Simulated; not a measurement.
**Ti2C: optical response**

This session takes Ti2C and sets out to get the dielectric function, derive Seebeck coefficients and conductivity over τ and compute the clamped-ion elastic constants.

Method: DFT LDA, scalar-relativistic, plane waves, PAW.

3 further runs of the same task are left out: 3 set aside as unsound or not needed.

### 1 Starting point

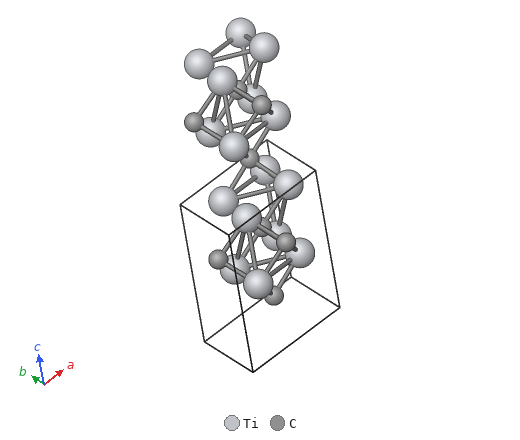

The starting structure, seen slightly off an axis (titanium light grey, carbon grey). 1×1×2 cells are drawn.

As a file:

```cif
data_structure
_symmetry_space_group_name_H-M 'P 1'
_symmetry_Int_Tables_number 1
_cell_length_a 5.9902
_cell_length_b 5.9902
_cell_length_c 5.9902
_cell_angle_alpha 60.000
_cell_angle_beta 60.000
_cell_angle_gamma 60.000
_cell_volume 151.98
loop_
_atom_site_label
_atom_site_type_symbol
_atom_site_fract_x
_atom_site_fract_y
_atom_site_fract_z
_atom_site_occupancy
Ti1 Ti 0.85932 0.38023 0.38023 1
Ti2 Ti 0.38023 0.38023 0.38023 1
Ti3 Ti 0.38023 0.38023 0.85932 1
Ti4 Ti 0.86977 0.39068 0.86977 1
Ti5 Ti 0.86977 0.86977 0.86977 1
Ti6 Ti 0.39068 0.86977 0.86977 1
Ti7 Ti 0.86977 0.86977 0.39068 1
Ti8 Ti 0.38023 0.85932 0.38023 1
C1 C 0.62500 0.62500 0.62500 1
C2 C 0.12500 0.62500 0.62500 1
C3 C 0.62500 0.62500 0.12500 1
C4 C 0.62500 0.12500 0.62500 1
```

It goes back to an entry of the Materials Project, which need not be the stable form.

It is the result of an earlier relaxation at this level (volume 12.67 Å³/atom; gap on the mesh: none (metal)).

### 2 Dielectric function

Input file input.yaml:

```yaml
crystal:
  lattice:
    - [0.0, 4.2356758351, 4.2356758351]
    - [4.2356758351, 0.0, 4.2356758351]
    - [4.2356758351, 4.2356758351, 0.0]
  atoms:
    - { symbol: Ti, position: [0.8593181861, 0.3802272713, 0.3802272713] }
    - { symbol: Ti, position: [0.3802272713, 0.3802272713, 0.3802272713] }
    - { symbol: Ti, position: [0.3802272713, 0.3802272713, 0.8593181861] }
    - { symbol: Ti, position: [0.8697727287, 0.3906818139, 0.8697727287] }
    - { symbol: Ti, position: [0.8697727287, 0.8697727287, 0.8697727287] }
    - { symbol: Ti, position: [0.3906818139, 0.8697727287, 0.8697727287] }
    - { symbol: Ti, position: [0.8697727287, 0.8697727287, 0.3906818139] }
    - { symbol: Ti, position: [0.3802272713, 0.8593181861, 0.3802272713] }
    - { symbol: C, position: [0.625, 0.625, 0.625] }
    - { symbol: C, position: [0.125, 0.625, 0.625] }
    - { symbol: C, position: [0.625, 0.625, 0.125] }
    - { symbol: C, position: [0.625, 0.125, 0.625] }
basis:
  ecutwfc: 420
kpoints:
  mp_grid: { grid: [8, 8, 8] }
hamiltonian:
  xc: lda
scf:
  occupations: { method: fermi_dirac, width: 0.15 }
  n_extra_bands: 48
output:
  eigenvalues: true
  optics: { e_range: [0, 14], sigma: 0.1, nscf_kmesh: { grid: [12, 12, 12] } }
checkpoint:
  read: start.run
  write: ck
  compress: false
  write_wavefunctions: false
  write_every: 100000
```

On the command line:

```sh
$ dft run input.yaml --threads 4 --pin off --max-ram 12288MiB --backend cpu --events-out ev --progress --plain --runs-dir out
```

The log of the run:

```text
Warning: RAYON_NUM_THREADS=4 ignored (pool sized by the plan → 4); use --threads N
scf.n_extra_bands = 48 over 56 filled bands (N_el = 112.0): the run solves 104 bands
Engine: dft, x86_64-unknown-linux-gnu
Pseudopotentials: kind: paw
Pseudopotential: Ti, paw, valence charge 12, recommended cutoff 420 eV (normal), Ti.paw
Pseudopotential: C, paw, valence charge 4, recommended cutoff 420 eV (normal), C.paw
Functional definition: SPW92
  exchange = slater_x
  correlation = pw_c
Crystal: 12 atoms, lattice volume = 151.984 Å³
Basis set: ecut = 420 eV, 2975 PW (Γ)
Bands: 104, of which v1, the nominal top of the filled ones, is band 56 counted from 1 (55 counted from 0)
Symmetry: 48 space group operations
Space group: Fd-3m (ITA 227), of the structure as read, at distance tolerance 5.3e-5 Å
k-points: 29 of 512
Non-local potential: Ti, projectors of the file, l = 0: 3, l = 1: 2, l = 2: 3, l = 3: 1
Non-local potential: C, projectors of the file, l = 0: 2, l = 1: 2, l = 2: 1
PAW form: soft (Blöchl's): semilocal exchange-correlation on the pseudo side does not see the compensation charge
PAW frozen core: Ti, regenerated for the run's functional, and the local potential with it (the file was generated under x = pbe(κ = 0.804, μ = 0.2195149727645171), c = pbe(β = 0.06672455060314922))
PAW frozen core: C, regenerated for the run's functional, and the local potential with it (the file was generated under x = pbe(κ = 0.804, μ = 0.2195149727645171), c = pbe(β = 0.06672455060314922))
PAW one-centre angular grid: Ti, 590 points (default); XC on 64 Gauss nodes
PAW one-centre angular grid: C, 110 points (default); XC on 64 Gauss nodes
Initial density: read from a saved state, or passed on in memory by an earlier SCF of this step, an earlier step, the calling program or the single point that the run made first
Initial wavefunctions: pseudopotential atomic-orbital guess
Functional: x = slater, c = lda
iter 1 solved again at ethr=1.64e-8 eV; its pass at ethr=3.10e-3 eV (dr2=1.84e-5 eV) is discarded
SCF iter   1: F=—  HF=-20583.249100 eV  |F-HF|=—  |Δ(HF+E_count)|=         —  Δρ=2.16e-7  dr2=9.23e-11  ethr=1.64e-8  ⟨swp⟩=2.8  Hψ=17740  notcnv=0
eigensolver tolerance schedule: the retry pair's looser diagonalisation over-reported the residual by 198991.18 of it (diagonalisation noise at an unbounded share of the residual, at the tolerance the schedule requests for it); recorded, not acted on — ethr = c·dr2/N_el stays at c = 1.0e-1
preconditioner: auto → Kerker (q_TF=auto, 2.593 Å⁻¹)  [metal: Δε(μ)=0.051 eV  Ē_g=9.153 eV  σ=0.150 eV  W_gap=0.08  n_scr=58 (ndim 8)  ℏωp=20.9 eV  f_vac=0.000  D(μ)=6.07/eV (n_scr^D=58)]
SCF iter   2: F=—  HF=-20583.249204 eV  |F-HF|=—  |Δ(HF+E_count)|=   1.05e-4  Δρ=1.01e-7  dr2=1.84e-11  ethr=1.00e-12  ⟨swp⟩=3.0  Hψ=5008  notcnv=0
iter 3 did not close the SCF: its close was put off for the readings that it lacked (scf_convergence_deferred on its scf_iter line)
SCF iter   3: F=-20583.249204 eV  HF=-20583.249204 eV  |F-HF|=1.82e-11  |Δ(HF+E_count)|=  3.64e-12  Δρ=6.92e-8  dr2=9.28e-12  ethr=1.00e-12  ⟨swp⟩=1.0  Hψ=3002  notcnv=0
iter 4 did not close the SCF: its close was put off for the readings that it lacked (scf_convergence_deferred on its scf_iter line)
SCF iter   4: F=-20583.249204 eV  HF=-20583.249204 eV  |F-HF|=3.64e-12  |Δ(HF+E_count)|=  3.64e-12  Δρ=4.39e-8  dr2=3.99e-12  ethr=1.00e-12  ⟨swp⟩=1.0  Hψ=3002  notcnv=0
iter 5 did not close the SCF: its close was put off for the readings that it lacked (scf_convergence_deferred on its scf_iter line)
SCF iter   5: F=-20583.249204 eV  HF=-20583.249204 eV  |F-HF|=7.28e-12  |Δ(HF+E_count)|=  3.64e-12  Δρ=3.40e-8  dr2=2.43e-12  ethr=1.00e-12  ⟨swp⟩=1.0  Hψ=3002  notcnv=0
iter 6 did not close the SCF: its close was put off for the readings that it lacked (scf_convergence_deferred on its scf_iter line)
SCF iter   6: F=-20583.249204 eV  HF=-20583.249204 eV  |F-HF|=0.00e0  |Δ(HF+E_count)|=  3.64e-12  Δρ=2.81e-8  dr2=1.66e-12  ethr=1.00e-12  ⟨swp⟩=1.0  Hψ=3002  notcnv=0
SCF iter   7: F=-20583.249204 eV  HF=-20583.249204 eV  |F-HF|=7.28e-12  |Δ(HF+E_count)|=  7.28e-12  Δρ=8.24e-9  dr2=1.54e-13  ethr=1.00e-12  ⟨swp⟩=3.1  Hψ=7295  notcnv=0
SCF 1 converged in 7 iterations: F = -20583.249204 eV  dr2 = 1.54e-13
NSCF: frozen V_eff on 72 k-points
Optics k sum: 0 of 72 k-points
[...]
SCF converged after 7 iterations
Free energy (F): -20583.249204 eV
Harris-Foulkes:  -20583.249204 eV  (|F-HF|=7.28e-12)
Internal energy: -20582.766589 eV  (E = F + TS)
E sigma→0 (E₀):  -20583.007897 eV
Entropy (-TS):   -0.482616 eV (-40.218 meV/atom)
Fermi energy:    13.544642 eV
--- Per-component energies (eV) ---
  E_band       = -1116.074195
  E_kinetic    = 2554.837006
  E_local      = -7016.911048  (includes V_loc(G=0)·N_el)
  E_nonlocal   = 196.673594
  E_hartree    = 2885.719380
  E_xc         = -975.765969
  E_vxc        = -1225.642514  (∫ρ·V_xc dr)
  E_paw        = -8354.427822  (= ΣΔE_a)
  E_vpaw       = -1396.470753  (= ΣTr[D̂ρ^β])
  E_aug_tail   = 0.000763  (compensation charges beyond the density's cutoff)
  E_ewald      = -9875.751425
  E_core_change = 2.858933  (= ΣΔE_core)
  E_smearing   = -0.482616  (= −TS)
  E_closure    = -0.000000  (closes the sum)
  Σ components = -20583.249204   (vs F -20583.249204, Δ=0.00e0)
--- Band table (eV; the first three rows and the last of 29) ---
  k-point 0: bands = ["-42.4445", "-42.3466", "-42.3370", "-42.3370", "-42.3370", "-42.3047", "-42.3047", "-42.3047", "-19.3581", "-19.3291", "-19.3291", "-19.3291", "-19.3012", "-19.2549", "-19.2549", "-18.9414", "-18.9414", "-18.9414", "-18.9096", "-18.9096", "-18.9096", "-18.7840", "-18.7840", "-18.7840", "-18.7816", "-18.7816", "-18.7666", "-18.7666", "-18.7666", "-18.7118", "-18.7118", "-18.7118", "2.2673", "3.8063", "3.8063", "3.8063", "8.2781", "8.5266", "8.5266", "8.5266", "10.3009", "10.3009", "11.0269", "11.0269", "11.0269", "11.0906", "11.0906", "11.0906", "11.5585", "11.7777", "11.8353", "11.8353", "12.8845", "12.8845", "12.8845", "13.9038", "14.2567", "14.2567", "14.2567", "14.8062", "14.8062", "15.5846", "15.5846", "16.3732", "16.3732", "16.3732", "16.6238", "16.6238", "16.6238", "16.6639", "16.6639", "16.6639", "16.7208", "16.7208", "17.1740", "17.1740", "17.1740", "17.2255", "17.2255", "17.2255", "17.4022", "17.4022", "17.4022", "18.3288", "18.3288", "18.3288", "19.5178", "19.7189", "19.7189", "19.7189", "21.4367", "21.4367", "21.4367", "22.1915", "22.1915", "22.1915", "23.2777", "24.5784", "24.5784", "24.5784", "25.5469", "25.5469", "28.2604", "29.4440"]
  k-point 1: bands = ["-42.4410", "-42.3480", "-42.3388", "-42.3358", "-42.3358", "-42.3060", "-42.3060", "-42.3052", "-19.3473", "-19.3197", "-19.3197", "-19.3131", "-19.2893", "-19.2440", "-19.2440", "-18.9497", "-18.9417", "-18.9417", "-18.9138", "-18.9138", "-18.9046", "-18.7965", "-18.7900", "-18.7900", "-18.7877", "-18.7877", "-18.7717", "-18.7696", "-18.7696", "-18.7325", "-18.7138", "-18.7138", "2.3234", "3.7690", "3.8088", "3.8088", "8.3480", "8.5118", "8.6076", "8.6076", "10.2917", "10.2917", "10.7481", "10.9643", "10.9643", "11.0562", "11.0562", "11.1214", "11.7066", "11.9317", "11.9683", "11.9683", "12.8556", "12.8753", "12.8753", "13.8122", "14.1957", "14.2926", "14.2926", "14.7108", "14.7108", "15.5044", "15.5044", "16.1216", "16.1216", "16.3289", "16.3313", "16.5574", "16.5574", "16.6263", "16.6263", "16.6588", "16.6588", "16.7439", "17.0663", "17.1046", "17.1046", "17.1527", "17.2496", "17.2496", "17.5255", "17.6530", "17.6530", "18.4382", "18.4382", "18.6530", "19.5019", "19.6637", "19.7876", "19.7876", "21.4290", "21.5185", "21.5185", "22.0769", "22.3008", "22.3008", "23.7088", "24.5529", "24.5529", "24.8317", "25.6106", "25.6106", "28.3241", "28.4378"]
  k-point 2: bands = ["-42.4310", "-42.3564", "-42.3392", "-42.3323", "-42.3323", "-42.3095", "-42.3095", "-42.3066", "-19.3205", "-19.2947", "-19.2947", "-19.2815", "-19.2427", "-19.2160", "-19.2160", "-18.9718", "-18.9518", "-18.9518", "-18.9144", "-18.9144", "-18.8906", "-18.8326", "-18.8221", "-18.8221", "-18.8001", "-18.8001", "-18.7865", "-18.7860", "-18.7652", "-18.7652", "-18.7198", "-18.7198", "2.4767", "3.6608", "3.8149", "3.8149", "8.4755", "8.5467", "8.8343", "8.8343", "10.2607", "10.2607", "10.3009", "10.7191", "10.7191", "11.1023", "11.1023", "11.1995", "11.8743", "12.2444", "12.2444", "12.2520", "12.7883", "12.8518", "12.8518", "13.5915", "14.0464", "14.3716", "14.3716", "14.5110", "14.5110", "15.3286", "15.3286", "15.6674", "15.6674", "15.8751", "16.2223", "16.3507", "16.3507", "16.4702", "16.4702", "16.6527", "16.6527", "16.7917", "16.9566", "17.0300", "17.0300", "17.0739", "17.3222", "17.3222", "17.6709", "17.9254", "17.9254", "18.6736", "18.6736", "19.2426", "19.4068", "19.5939", "19.9717", "19.9717", "21.0556", "21.7752", "21.7752", "22.5460", "22.6289", "22.6289", "24.2051", "24.2051", "24.5286", "25.4701", "26.0040", "26.0040", "27.3789", "27.3789"]
  k-point 28: bands = ["-42.3824", "-42.3824", "-42.3486", "-42.3486", "-42.3166", "-42.3166", "-42.3112", "-42.3112", "-19.2186", "-19.2186", "-19.1864", "-19.1864", "-19.0857", "-19.0857", "-19.0757", "-19.0757", "-19.0471", "-19.0471", "-19.0103", "-19.0103", "-18.8729", "-18.8729", "-18.8527", "-18.8527", "-18.8342", "-18.8342", "-18.8296", "-18.8296", "-18.7781", "-18.7781", "-18.7662", "-18.7662", "3.1462", "3.1462", "3.7990", "3.7990", "9.0634", "9.0634", "9.3832", "9.3832", "10.0512", "10.0512", "10.1030", "10.1030", "10.7435", "10.7435", "10.9291", "10.9291", "12.2138", "12.2138", "12.4521", "12.4521", "13.1719", "13.1719", "13.1725", "13.1725", "13.7159", "13.7159", "13.8338", "13.8338", "14.4759", "14.4759", "15.0254", "15.0254", "15.2958", "15.2958", "15.6625", "15.6625", "16.4218", "16.4218", "16.4984", "16.4984", "16.5581", "16.5581", "16.6428", "16.6428", "17.0377", "17.0377", "17.8320", "17.8320", "19.0210", "19.0210", "19.1775", "19.1775", "19.2238", "19.2238", "19.7049", "19.7049", "20.2339", "20.2339", "20.8840", "20.8840", "22.1315", "22.1315", "23.7082", "23.7082", "23.9560", "23.9560", "24.5579", "24.5579", "26.5055", "26.5055", "26.5751", "26.5751"]
```

It took 2.3 min on 4 threads of Oxide Virtual Turin-like (Zen 5), shared host; peak memory 4.8 GiB.

The spectrum is a sum over interband transitions of independent particles, without local fields or excitons. The Drude term is undamped. The solved bands cover transitions up to 12.0 eV in what follows. From optics.tsv, light polarised along x (all directions alike):

```tsv
E (eV)	ε₁	ε₂
0.5	14.49	46.30
1.0	-5.35	44.02
1.5	2.06	25.88
2.0	-3.28	14.60
2.5	1.74	8.30
3.0	5.23	10.41
3.5	5.72	13.11
4.0	3.36	14.74
4.5	-1.03	12.52
5.0	-0.44	11.41
5.5	-1.44	10.00
6.0	-1.54	10.15
6.5	-2.91	7.18
7.0	-4.36	5.22
7.5	-3.58	3.80
8.0	-1.48	3.30
8.5	-1.72	4.11
9.0	-1.85	3.29
9.5	-1.19	3.47
10.0	-2.62	2.60
10.5	-1.79	2.23
11.0	-1.39	2.06
11.5	-1.44	1.58
12.0	-1.04	1.57
```

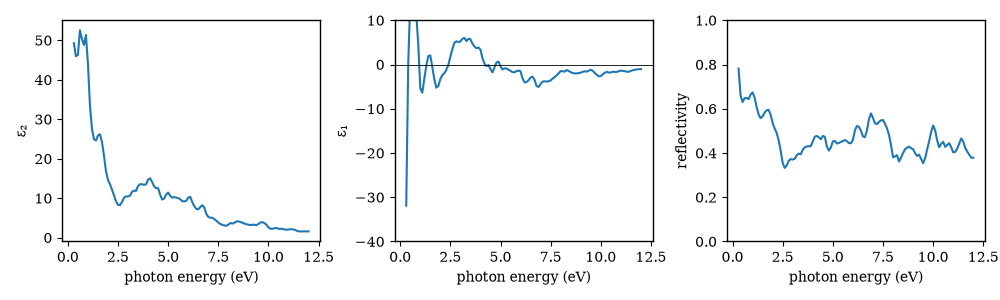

Imaginary and real parts of the dielectric function and the reflectivity at normal incidence; ε₁ is cut off at −40.

(Continued in part 2 of 2.)
